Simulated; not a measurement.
Single-point calculation of CH₂BO (charge +1)

The run: single-point calculation of CH₂BO, charge +1. Method and program: RKS wB97M-V/def2-TZVPP.

The geometry is a minimum found at another level. The geometry comes from this level: PBE0-D4/def2-TZVP.

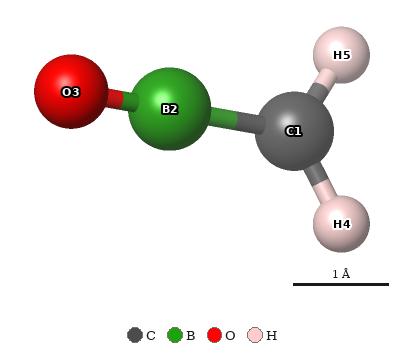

**Figure 1.** The structure as given in the input (ball-and-stick view, seen at a tilt; atoms are numbered from 1 in the order of the input).

The input
```yaml
crystal:
  periodic: [false, false, false]
  atoms:
    - {symbol: C, position_ang: [-0.390207, 0.428606, -0.218399]}
    - {symbol: B, position_ang: [0.568291, -0.624251, 0.318065]}
    - {symbol: O, position_ang: [1.324762, -1.455166, 0.741426]}
    - {symbol: H, position_ang: [-0.788292, 0.375916, -1.236973]}
    - {symbol: H, position_ang: [-0.714554, 1.274896, 0.395871]}
basis:
  gaussian: {orbitals: def2-TZVPP}
total_charge: 1
hamiltonian: {xc: {name: wB97M-V}}
```

Command:
```bash
dft run in.yaml --threads 2 --pin off --events-out ev --progress --plain --max-ram 4352MiB
```

The program's output
```
Functional definition: wB97M-V
  name "wB97M-V"
  cite "Mardirossian & Head-Gordon, J. Chem. Phys. 144, 214110 (2016) doi:10.1063/1.4952647"
  cite "Becke, J. Chem. Phys. 107, 8554 (1997) doi:10.1063/1.475007"
  cite "Vydrov & Van Voorhis, J. Chem. Phys. 133, 244103 (2010) doi:10.1063/1.3521275"
  # Of w^i u^j: cxij and so on, Table III.
  parameter omega = 0.3/bohr
  parameter cx = 0.15
  parameter cx01 = 1.007
  parameter cx10 = 0.259
  parameter css00 = 0.443
  parameter css04 = -1.437
  parameter css10 = -4.535
  parameter css20 = -3.390
  parameter css43 = 4.278
  parameter cos00 = 1.000
  parameter cos10 = 1.358
  parameter cos20 = 2.924
  parameter cos21 = -8.812
  parameter cos60 = -1.390
  parameter cos61 = 9.142
  parameter b = 6.0
  parameter c = 0.01
  gx(w, u) = 1 - cx + cx01*u + cx10*w
  gss(w, u) = css00 + css04*u^4 + css10*w + css20*w^2 + css43*w^4*u^3
  gos(w, u) = cos00 + cos10*w + (cos20 + cos21*u)*w^2 + (cos60 + cos61*u)*w^6
  exchange = spin_sum(e_x_unif_sr(omega)*gx(b97_w, b97_u_x)) + cx*exact_x_sr(omega) + exact_x_lr(omega)
  correlation = spin_sum(e_c_pw_mod_same_spin*gss(b97_w, b97_u_same))
      + integral(e_c_pw_mod_opposite_spin*gos(b97_w_opposite, b97_u_opposite)) + vv10(b, c)
618 factors; their error is unknown
154 factors; integrals over basis functions are off by at most 1.4e-5 eV
mean field evaluation 1: about -3768.3339 eV, gradient 8.7e1 eV
mean field evaluation 2: about -3662.0377 eV, gradient 2.0e2 eV
mean field evaluation 4: about -3781.8540 eV, gradient 8.5e0 eV
mean field evaluation 8: about -3782.1274 eV, gradient 1.0e-1 eV
mean field evaluation 16: about -3782.1250 eV, gradient 7.4e-5 eV
mean field -3782.12498553 eV, -138.9905296019 hartree, gradient 1.2e-5 eV, S^2 0.000000; 0 other end points of the search recorded, 0 dependent functions left out
reference -3782.12502598 eV, -138.9905310883 hartree; 10, 10 occupied and 111, 111 virtual orbitals, 618 factors
Total energy: -3782.12502598 eV, -138.9905310883 hartree
```

Results in brief

| quantity | value |
| --- | --- |
| outcome | converged |
| total energy | −3782.1250 eV |
| SCF solution under orbital rotations | stable |
| hardware | 2 threads of Arm Neoverse V2, 23 GiB of memory available, shared host |
| wall time | 2.8 s (CPU time 5.3 s) |
| peak memory | 0.19 GiB |
